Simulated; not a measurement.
# C4H11AlN2: one molecule under many settings

Aim: run C4H11AlN2 under a spread of inputs, and see what each costs and gives.

The runs use an electronic-structure code, Gaussian basis; the settings change from run to run.

### Step 1. The relaxed structure

The structure was relaxed beforehand with PBE0-D4 in a triple-zeta def2 set.

SMILES `CC1=[N+](C)[AlH2-][N]1C`, 18 atoms, charge 0, spin multiplicity 1.

Atoms are counted from 1 here; the program's logs count them from 0.

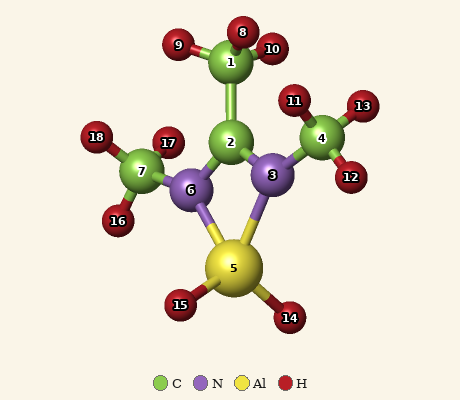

The geometry (carbon green, nitrogen purple, aluminium yellow, hydrogen red); atoms are numbered from 1 in the order of the file.

### Step 2. SVWN5/aug-cc-pVDZ

This run has charge -1, multiplicity 2, density fitting with def2-universal-jkfit, relativity set to none, high accuracy.

Contents of in.yaml:

```yaml
crystal:
  periodic: [false, false, false]
  atoms:
    - {symbol: C, position_ang: [1.302531, 0.190398, 1.099477]}
    - {symbol: C, position_ang: [0.163320, 0.009157, 0.156463]}
    - {symbol: N, position_ang: [0.233614, -0.661563, -0.984867]}
    - {symbol: C, position_ang: [1.420532, -1.311469, -1.458656]}
    - {symbol: Al, position_ang: [-1.614051, -0.236065, -1.352196]}
    - {symbol: N, position_ang: [-1.048539, 0.516107, 0.334424]}
    - {symbol: C, position_ang: [-1.428368, 1.304163, 1.470436]}
    - {symbol: H, position_ang: [1.980903, -0.661534, 1.062463]}
    - {symbol: H, position_ang: [0.949550, 0.325673, 2.121223]}
    - {symbol: H, position_ang: [1.870432, 1.082651, 0.819269]}
    - {symbol: H, position_ang: [1.742067, -2.130502, -0.803238]}
    - {symbol: H, position_ang: [1.221000, -1.743164, -2.439375]}
    - {symbol: H, position_ang: [2.263382, -0.619383, -1.571784]}
    - {symbol: H, position_ang: [-1.822334, 0.838587, -2.512023]}
    - {symbol: H, position_ang: [-2.620139, -1.466681, -1.229461]}
    - {symbol: H, position_ang: [-2.460288, 1.631964, 1.345186]}
    - {symbol: H, position_ang: [-0.811730, 2.203496, 1.584759]}
    - {symbol: H, position_ang: [-1.379481, 0.739466, 2.409797]}
basis:
  gaussian: {orbitals: aug-cc-pVDZ, fitting: {mean_field: def2-universal-jkfit}}
total_charge: -1
magnetization: {spin_polarized: true, initial_magnetization: 1}
hamiltonian: {xc: {name: SVWN5}, pseudopotentials: {relativity: none}}
accuracy: high
```

On the command line:

```sh
dft run in.yaml --threads 2 --pin off --events-out ev --progress --plain --max-ram 32768MiB --backend cpu
```

The program printed:

```text
Functional definition: SVWN5
  name "SVWN5"
  cite "Dirac, Proc. Camb. Phil. Soc. 26, 376 (1930) doi:10.1017/S0305004100016108"
  cite "Slater, Phys. Rev. 81, 385 (1951) doi:10.1103/PhysRev.81.385"
  cite "Vosko, Wilk & Nusair, Can. J. Phys. 58, 1200 (1980) doi:10.1139/p80-159"
  exchange = slater_x
  correlation = vwn5_c
780 factors; integrals over basis functions are off by at most 3.6e-1 eV
mean field evaluation 1: about -13790.1953 eV, gradient 6.4e1 eV
mean field evaluation 2: about -13379.8218 eV, gradient 2.3e2 eV
mean field evaluation 4: about -13806.7842 eV, gradient 3.4e1 eV
mean field evaluation 8: about -13812.4320 eV, gradient 6.3e-1 eV
mean field evaluation 16: about -13812.4371 eV, gradient 4.0e-3 eV
mean field evaluation 32: about -13812.4371 eV, gradient 5.6e-7 eV
mean field evaluation 64: about -13812.0366 eV, gradient 1.2e0 eV
mean field -13812.43708076 eV, -507.5977003118 hartree, gradient 2.7e-8 eV, S^2 0.750130; 10 other end points of the search recorded, 0 dependent functions left out
reference -13812.43708512 eV, -507.5977004719 hartree; 32, 31 occupied and 232, 233 virtual orbitals, 780 factors
Total energy: -13812.43708512 eV, -507.5977004719 hartree
```

It took 27 s on 2 threads of AMD EPYC 7R13, shared host; peak memory 0.89 GiB.

⟨S²⟩ 0.750.

### Step 3. BLYP/aug-cc-pVTZ

This run has multiplicity 3, restricted open-shell orbitals, D3(BJ) dispersion, high accuracy.

in.yaml, as its differences from that of step 2:

```diff
@@ -22,6 +22,5 @@
 basis:
-  gaussian: {orbitals: aug-cc-pVDZ, fitting: {mean_field: def2-universal-jkfit}}
-total_charge: -1
-magnetization: {spin_polarized: true, initial_magnetization: 1}
-hamiltonian: {xc: {name: SVWN5}, pseudopotentials: {relativity: none}}
+  gaussian: {orbitals: aug-cc-pVTZ}
+magnetization: {spin_polarized: false, initial_magnetization: 2}
+hamiltonian: {xc: {name: BLYP}, dispersion: d3bj}
 accuracy: high
```

On the command line:

```sh
dft run in.yaml --threads 2 --pin off --events-out ev --progress --plain --max-ram 32768MiB --backend cuda --devices 0, --max-vram 18GiB
```

The program printed, cut to the lines that bear on the results:

```text
Functional definition: BLYP
  name "BLYP"
  cite "Becke, Phys. Rev. A 38, 3098 (1988) doi:10.1103/PhysRevA.38.3098"
  cite "Lee, Yang & Parr, Phys. Rev. B 37, 785 (1988) doi:10.1103/PhysRevB.37.785"
[...]
8699 factors; integrals over basis functions are off by at most 4.6e-9 eV
[...]
mean field -13901.03760056 eV, -510.8537093588 hartree, gradient 2.3e-8 eV, S^2 2.000000; 11 other end points of the search recorded, 0 dependent functions left out
reference -13901.03768548 eV, -510.8537124795 hartree; 32, 30 occupied and 547, 549 virtual orbitals, 8699 factors
Total energy: -13901.91806861 eV, -510.8860659628 hartree
```

Wall time 68 s (1 × H100 (card shared with other runs) with 2 threads of AMD EPYC 7R13, shared host); peak host memory 2.4 GiB.

### Step 4. CAM-B3LYP/pcseg-2

Options: multiplicity 3.

in.yaml, as its differences from that of step 3:

```diff
@@ -22,5 +22,4 @@
 basis:
-  gaussian: {orbitals: aug-cc-pVTZ}
-magnetization: {spin_polarized: false, initial_magnetization: 2}
-hamiltonian: {xc: {name: BLYP}, dispersion: d3bj}
-accuracy: high
+  gaussian: {orbitals: pcseg-2}
+magnetization: {spin_polarized: true, initial_magnetization: 2}
+hamiltonian: {xc: {name: CAM-B3LYP}}
```

Launched as before.

The program printed, cut to the lines that bear on the results:

```text
Functional definition: CAM-B3LYP
  name "CAM-B3LYP"
  cite "Yanai, Tew & Handy, Chem. Phys. Lett. 393, 51 (2004) doi:10.1016/j.cplett.2004.06.011"
  cite "Iikura, Tsuneda, Yanai & Hirao, J. Chem. Phys. 115, 3540 (2001) doi:10.1063/1.1383587"
  cite "Becke, Phys. Rev. A 38, 3098 (1988) doi:10.1103/PhysRevA.38.3098"
  cite "Lee, Yang & Parr, Phys. Rev. B 37, 785 (1988) doi:10.1103/PhysRevB.37.785"
  cite "Vosko, Wilk & Nusair, Can. J. Phys. 58, 1200 (1980) doi:10.1139/p80-159"
[...]
  # Exact exchange under (alpha + beta erf(omega r))/r, Becke's under what is left of 1/r.
[...]
1779 factors; their error is unknown
518 factors; integrals over basis functions are off by at most 1.7e-5 eV
[...]
mean field -13901.11645801 eV, -510.8566073169 hartree, gradient 3.9e-5 eV, S^2 2.011019; 0 other end points of the search recorded, 0 dependent functions left out
reference -13901.11664696 eV, -510.8566142603 hartree; 32, 30 occupied and 336, 338 virtual orbitals, 1779 factors
Total energy: -13901.11664696 eV, -510.8566142603 hartree
```

Wall time 12 s (1 × H100 (card shared with other runs) with 2 threads of AMD EPYC 7R13, shared host); peak host memory 0.96 GiB.

⟨S²⟩ 2.011.

### Step 5. RPBE/x2c-TZVPPall

Set apart from the defaults: atoms shaken by 0.03 Å.

Contents of in.yaml:

```yaml
crystal:
  periodic: [false, false, false]
  atoms:
    - {symbol: C, position_ang: [1.264199, 0.217700, 1.105872]}
    - {symbol: C, position_ang: [0.148341, -0.005239, 0.184945]}
    - {symbol: N, position_ang: [0.220528, -0.620226, -0.994462]}
    - {symbol: C, position_ang: [1.402188, -1.324517, -1.460969]}
    - {symbol: Al, position_ang: [-1.609499, -0.209901, -1.351108]}
    - {symbol: N, position_ang: [-1.072916, 0.544147, 0.330843]}
    - {symbol: C, position_ang: [-1.405444, 1.336103, 1.474867]}
    - {symbol: H, position_ang: [1.983105, -0.663499, 1.031751]}
    - {symbol: H, position_ang: [0.946490, 0.320276, 2.188906]}
    - {symbol: H, position_ang: [1.865417, 1.084611, 0.822816]}
    - {symbol: H, position_ang: [1.708896, -2.161211, -0.771157]}
    - {symbol: H, position_ang: [1.190845, -1.707559, -2.460547]}
    - {symbol: H, position_ang: [2.251395, -0.633340, -1.586900]}
    - {symbol: H, position_ang: [-1.811144, 0.921275, -2.544018]}
    - {symbol: H, position_ang: [-2.612831, -1.401850, -1.261301]}
    - {symbol: H, position_ang: [-2.468539, 1.591030, 1.355150]}
    - {symbol: H, position_ang: [-0.904632, 2.196715, 1.567842]}
    - {symbol: H, position_ang: [-1.378105, 0.770310, 2.386642]}
basis:
  gaussian: {orbitals: x2c-TZVPPall}
hamiltonian: {xc: {name: RPBE}}
output: {forces: true}
```

Same command.

The program printed, cut to the lines that bear on the results:

```text
Functional definition: RPBE
  name "RPBE"
  cite "Hammer, Hansen & Nørskov, Phys. Rev. B 59, 7413 (1999) doi:10.1103/PhysRevB.59.7413"
  cite "Perdew, Burke & Ernzerhof, Phys. Rev. Lett. 77, 3865 (1996) doi:10.1103/PhysRevLett.77.3865"
[...]
1946 factors; their error is unknown
[...]
mean field -13923.00904732 eV, -511.6611451343 hartree, gradient 1.2e-5 eV, S^2 0.000000; 0 other end points of the search recorded, 0 dependent functions left out
[...]
reference -13923.00910984 eV, -511.6611474322 hartree; 31, 31 occupied and 351, 351 virtual orbitals, 1946 factors
Total energy: -13923.00910984 eV, -511.6611474322 hartree
Relativity: scalar
Atom 0 at     1.264199     0.217700     1.105872 Å, force     1.500604    -1.434339     1.622067 eV/Å
Atom 1 at     0.148341    -0.005239     0.184945 Å, force    -0.866253     0.970650    -0.559255 eV/Å
[...]
Atom 8 at     0.946490     0.320276     2.188906 Å, force     0.275316    -0.032773    -1.054087 eV/Å
Atom 9 at     1.865417     1.084611     0.822816 Å, force    -0.026807     0.359834    -0.048865 eV/Å
Atom 10 at     1.708896    -2.161211    -0.771157 Å, force    -0.152767     0.411592    -0.558400 eV/Å
Atom 11 at     1.190845    -1.707559    -2.460547 Å, force    -0.027017    -0.350925    -0.085398 eV/Å
Atom 12 at     2.251395    -0.633340    -1.586900 Å, force     0.175011    -0.040571     0.119262 eV/Å
Atom 13 at    -1.811144     0.921275    -2.544018 Å, force     0.049302    -0.350188     0.335583 eV/Å
Atom 14 at    -2.612831    -1.401850    -1.261301 Å, force    -0.364344    -0.471946     0.030782 eV/Å
Atom 15 at    -2.468539     1.591030     1.355150 Å, force    -0.076046     0.221779     0.112115 eV/Å
Atom 16 at    -0.904632     2.196715     1.567842 Å, force     2.340122     3.546591     0.345516 eV/Å
Atom 17 at    -1.378105     0.770310     2.386642 Å, force     0.259096    -0.475196     0.963507 eV/Å
Dipole moment:     0.724812     0.063400     0.617327 e Å
```

Run time: 8 s. Hardware: 1 × H100 (card shared with other runs) with 2 threads of AMD EPYC 7R13, shared host; peak host memory 0.9 GiB.

Largest force 4.433 eV/Å, dipole 4.58 D.

### Step 6. RPBE/aug-cc-pVTZ

This run has charge +1, multiplicity 2, density fitting with def2-universal-jkfit, D3(BJ) with three-body dispersion.

Contents of in.yaml:

```yaml
crystal:
  periodic: [false, false, false]
  atoms:
    - {symbol: C, position_ang: [1.302531, 0.190398, 1.099477]}
    - {symbol: C, position_ang: [0.163320, 0.009157, 0.156463]}
    - {symbol: N, position_ang: [0.233614, -0.661563, -0.984867]}
    - {symbol: C, position_ang: [1.420532, -1.311469, -1.458656]}
    - {symbol: Al, position_ang: [-1.614051, -0.236065, -1.352196]}
    - {symbol: N, position_ang: [-1.048539, 0.516107, 0.334424]}
    - {symbol: C, position_ang: [-1.428368, 1.304163, 1.470436]}
    - {symbol: H, position_ang: [1.980903, -0.661534, 1.062463]}
    - {symbol: H, position_ang: [0.949550, 0.325673, 2.121223]}
    - {symbol: H, position_ang: [1.870432, 1.082651, 0.819269]}
    - {symbol: H, position_ang: [1.742067, -2.130502, -0.803238]}
    - {symbol: H, position_ang: [1.221000, -1.743164, -2.439375]}
    - {symbol: H, position_ang: [2.263382, -0.619383, -1.571784]}
    - {symbol: H, position_ang: [-1.822334, 0.838587, -2.512023]}
    - {symbol: H, position_ang: [-2.620139, -1.466681, -1.229461]}
    - {symbol: H, position_ang: [-2.460288, 1.631964, 1.345186]}
    - {symbol: H, position_ang: [-0.811730, 2.203496, 1.584759]}
    - {symbol: H, position_ang: [-1.379481, 0.739466, 2.409797]}
basis:
  gaussian: {orbitals: aug-cc-pVTZ, fitting: {mean_field: def2-universal-jkfit}}
total_charge: 1
magnetization: {spin_polarized: true, initial_magnetization: 1}
hamiltonian: {xc: {name: RPBE}, dispersion: d3bjatm}
output: {forces: true}
```

Same command.

The program printed, cut to the lines that bear on the results:

```text
Functional definition: RPBE
  name "RPBE"
  cite "Hammer, Hansen & Nørskov, Phys. Rev. B 59, 7413 (1999) doi:10.1103/PhysRevB.59.7413"
  cite "Perdew, Burke & Ernzerhof, Phys. Rev. Lett. 77, 3865 (1996) doi:10.1103/PhysRevLett.77.3865"
[...]
780 factors; integrals over basis functions are off by at most 1.1e0 eV
[...]
mean field -13899.97937910 eV, -510.8148204374 hartree, gradient 2.7e-5 eV, S^2 0.759317; 4 other end points of the search recorded, 0 dependent functions left out
[...]
reference -13899.97944633 eV, -510.8148229082 hartree; 31, 30 occupied and 548, 549 virtual orbitals, 780 factors
Total energy: -13901.97609650 eV, -510.8881984486 hartree
Atom 0 at     1.302531     0.190398     1.099477 Å, force    -0.095026    -0.097057     0.019609 eV/Å
Atom 1 at     0.163320     0.009157     0.156463 Å, force     2.488055    -0.138866     1.212514 eV/Å
[...]
Atom 8 at     0.949550     0.325673     2.121223 Å, force    -0.051541     0.033652     0.174757 eV/Å
Atom 9 at     1.870432     1.082651     0.819269 Å, force     0.120467     0.208728    -0.076200 eV/Å
Atom 10 at     1.742067    -2.130502    -0.803238 Å, force     0.006814    -0.038757     0.319493 eV/Å
Atom 11 at     1.221000    -1.743164    -2.439375 Å, force    -0.105404    -0.066687    -0.157336 eV/Å
Atom 12 at     2.263382    -0.619383    -1.571784 Å, force     0.112328     0.235994     0.197051 eV/Å
Atom 13 at    -1.822334     0.838587    -2.512023 Å, force     0.086997     0.132033     0.096399 eV/Å
Atom 14 at    -2.620139    -1.466681    -1.229461 Å, force     0.033348    -0.023660     0.177256 eV/Å
Atom 15 at    -2.460288     1.631964     1.345186 Å, force    -0.183087     0.004572    -0.081608 eV/Å
Atom 16 at    -0.811730     2.203496     1.584759 Å, force     0.344454     0.036189    -0.025453 eV/Å
Atom 17 at    -1.379481     0.739466     2.409797 Å, force     0.223117    -0.224226     0.110958 eV/Å
Dipole moment:     0.586743     0.098983     0.497125 e Å
```

Run time: 16 s. Hardware: 1 × H100 (card shared with other runs) with 2 threads of AMD EPYC 7R13, shared host; peak host memory 1.1 GiB.

Largest force 2.771 eV/Å, ⟨S²⟩ 0.759.

### Step 7. PBE-QIDH/x2c-TZVPPall

Set apart from the defaults: relativity set to scalar.

in.yaml, as its differences from that of step 6:

```diff
@@ -22,6 +22,4 @@
 basis:
-  gaussian: {orbitals: aug-cc-pVTZ, fitting: {mean_field: def2-universal-jkfit}}
-total_charge: 1
-magnetization: {spin_polarized: true, initial_magnetization: 1}
-hamiltonian: {xc: {name: RPBE}, dispersion: d3bjatm}
+  gaussian: {orbitals: x2c-TZVPPall}
+hamiltonian: {xc: {name: PBE-QIDH}, pseudopotentials: {relativity: scalar}}
 output: {forces: true}
```

The command is unchanged.

The program printed, cut to the lines that bear on the results:

```text
Functional definition: PBE-QIDH
  name "PBE-QIDH"
  cite "Brémond, Sancho-García, Pérez-Jiménez & Adamo, J. Chem. Phys. 141, 031101 (2014) doi:10.1063/1.4890314"
  cite "Perdew, Burke & Ernzerhof, Phys. Rev. Lett. 77, 3865 (1996) doi:10.1103/PhysRevLett.77.3865"
[...]
2231 factors; integrals over basis functions are off by at most 1.1e-3 eV
[...]
mean field -13896.31345414 eV, -510.6801001799 hartree, gradient 3.5e-6 eV, S^2 0.000000; 0 other end points of the search recorded, 0 dependent functions left out
11 core orbitals not correlated: weight in the atoms' cores, before any rotation towards them, 1.000 or more for the frozen orbitals, at most 0.000 for the correlated occupied ones
reference -13896.31347221 eV, -510.6801008441 hartree; 20, 20 occupied and 351, 351 virtual orbitals, 2231 factors
second order -36.16126704 eV of doubles, -0.00000000 eV of singles
[...]
Atom 8 at     0.949550     0.325673     2.121223 Å, force     0.039799    -0.026746    -0.177427 eV/Å
Atom 9 at     1.870432     1.082651     0.819269 Å, force    -0.111524    -0.152883     0.033835 eV/Å
Atom 10 at     1.742067    -2.130502    -0.803238 Å, force    -0.074790     0.162386    -0.112333 eV/Å
Atom 11 at     1.221000    -1.743164    -2.439375 Å, force     0.022757     0.086273     0.180106 eV/Å
Atom 12 at     2.263382    -0.619383    -1.571784 Å, force    -0.169295    -0.117501     0.029568 eV/Å
Atom 13 at    -1.822334     0.838587    -2.512023 Å, force     0.010383    -0.086161     0.084392 eV/Å
Atom 14 at    -2.620139    -1.466681    -1.229461 Å, force     0.072722     0.093139    -0.015027 eV/Å
Atom 15 at    -2.460288     1.631964     1.345186 Å, force     0.189572    -0.066309     0.008474 eV/Å
Atom 16 at    -0.811730     2.203496     1.584759 Å, force    -0.105576    -0.176179    -0.035128 eV/Å
Atom 17 at    -1.379481     0.739466     2.409797 Å, force    -0.000466     0.093511    -0.189381 eV/Å
Dipole moment:     0.736097     0.116273     0.610380 e Å
```

It took 10 s on 1 × H100 (card shared with other runs) with 2 threads of AMD EPYC 7R13, shared host; peak host memory 2.1 GiB.

Largest force 0.211 eV/Å, dipole 4.63 D.

### Step 8. wPBEh/ANO-RCC-VTZP

This run has atoms shaken by 0.03 Å, a grid of angular degree 11, the search for lower states set to light.

Contents of in.yaml:

```yaml
crystal:
  periodic: [false, false, false]
  atoms:
    - {symbol: C, position_ang: [1.276718, 0.192785, 1.087486]}
    - {symbol: C, position_ang: [0.165333, -0.004312, 0.142475]}
    - {symbol: N, position_ang: [0.242066, -0.673017, -1.019767]}
    - {symbol: C, position_ang: [1.393092, -1.313898, -1.468232]}
    - {symbol: Al, position_ang: [-1.627514, -0.172522, -1.435983]}
    - {symbol: N, position_ang: [-1.077960, 0.504232, 0.343182]}
    - {symbol: C, position_ang: [-1.473628, 1.307959, 1.482091]}
    - {symbol: H, position_ang: [1.955424, -0.638466, 1.039393]}
    - {symbol: H, position_ang: [0.926974, 0.303880, 2.122486]}
    - {symbol: H, position_ang: [1.873389, 1.057127, 0.832056]}
    - {symbol: H, position_ang: [1.736160, -2.155828, -0.813519]}
    - {symbol: H, position_ang: [1.221582, -1.749086, -2.398891]}
    - {symbol: H, position_ang: [2.275731, -0.610592, -1.578156]}
    - {symbol: H, position_ang: [-1.792275, 0.785688, -2.521323]}
    - {symbol: H, position_ang: [-2.617905, -1.524060, -1.192590]}
    - {symbol: H, position_ang: [-2.458060, 1.638675, 1.370841]}
    - {symbol: H, position_ang: [-0.819297, 2.157074, 1.611774]}
    - {symbol: H, position_ang: [-1.337136, 0.756900, 2.406192]}
basis:
  gaussian: {orbitals: ANO-RCC-VTZP, final_grid: {core_spheres: 5, valence_spheres: 4, degree: 11}}
hamiltonian: {xc: {name: wPBEh}}
scf: {lower_state_search: light}
output: {forces: true}
```

The command is unchanged.

The program printed, cut to the lines that bear on the results:

```text
Functional definition: wPBEh
  name "wPBEh"
  cite "Heyd, Scuseria & Ernzerhof, J. Chem. Phys. 118, 8207 (2003) doi:10.1063/1.1564060"
  cite "Krukau, Vydrov, Izmaylov & Scuseria, J. Chem. Phys. 125, 224106 (2006) doi:10.1063/1.2404663"
  cite "Heyd & Scuseria, J. Chem. Phys. 120, 7274 (2004) doi:10.1063/1.1668634"
  cite "Ernzerhof & Perdew, J. Chem. Phys. 109, 3313 (1998) doi:10.1063/1.476928"
  cite "Perdew, Burke & Ernzerhof, Phys. Rev. Lett. 77, 3865 (1996) doi:10.1103/PhysRevLett.77.3865"
  parent pbe
[...]
2394 factors; their error is unknown
189 factors; integrals over basis functions are off by at most 1.3e-6 eV
[...]
mean field -13912.85037518 eV, -511.2878208191 hartree, gradient 4.8e-5 eV, S^2 0.000000; 0 other end points of the search recorded, 0 dependent functions left out
[...]
Atom 8 at     0.926974     0.303880     2.122486 Å, force     0.064219    -0.017885    -0.347482 eV/Å
Atom 9 at     1.873389     1.057127     0.832056 Å, force     0.137060     0.557844    -0.124677 eV/Å
Atom 10 at     1.736160    -2.155828    -0.813519 Å, force    -0.184130     0.497994    -0.186026 eV/Å
Atom 11 at     1.221582    -1.749086    -2.398891 Å, force    -0.222210    -0.627160    -1.626776 eV/Å
Atom 12 at     2.275731    -0.610592    -1.578156 Å, force    -0.676027    -0.661546    -0.021395 eV/Å
Atom 13 at    -1.792275     0.785688    -2.521323 Å, force    -0.266538     1.455220    -1.577300 eV/Å
Atom 14 at    -2.617905    -1.524060    -1.192590 Å, force     0.478826     0.867142    -0.324597 eV/Å
Atom 15 at    -2.458060     1.638675     1.370841 Å, force    -1.451251     0.373910    -0.087211 eV/Å
Atom 16 at    -0.819297     2.157074     1.611774 Å, force     0.145376     0.796063    -0.134412 eV/Å
Atom 17 at    -1.337136     0.756900     2.406192 Å, force    -0.458051    -0.350416     0.457371 eV/Å
Dipole moment:     0.667874     0.243168     0.500488 e Å
```

Run time: 15 s. Hardware: 1 × H100 (card shared with other runs) with 2 threads of AMD EPYC 7R13, shared host; peak host memory 1.5 GiB.

Largest force 3.698 eV/Å, dipole 4.18 D.

[end of part 1 of 2]
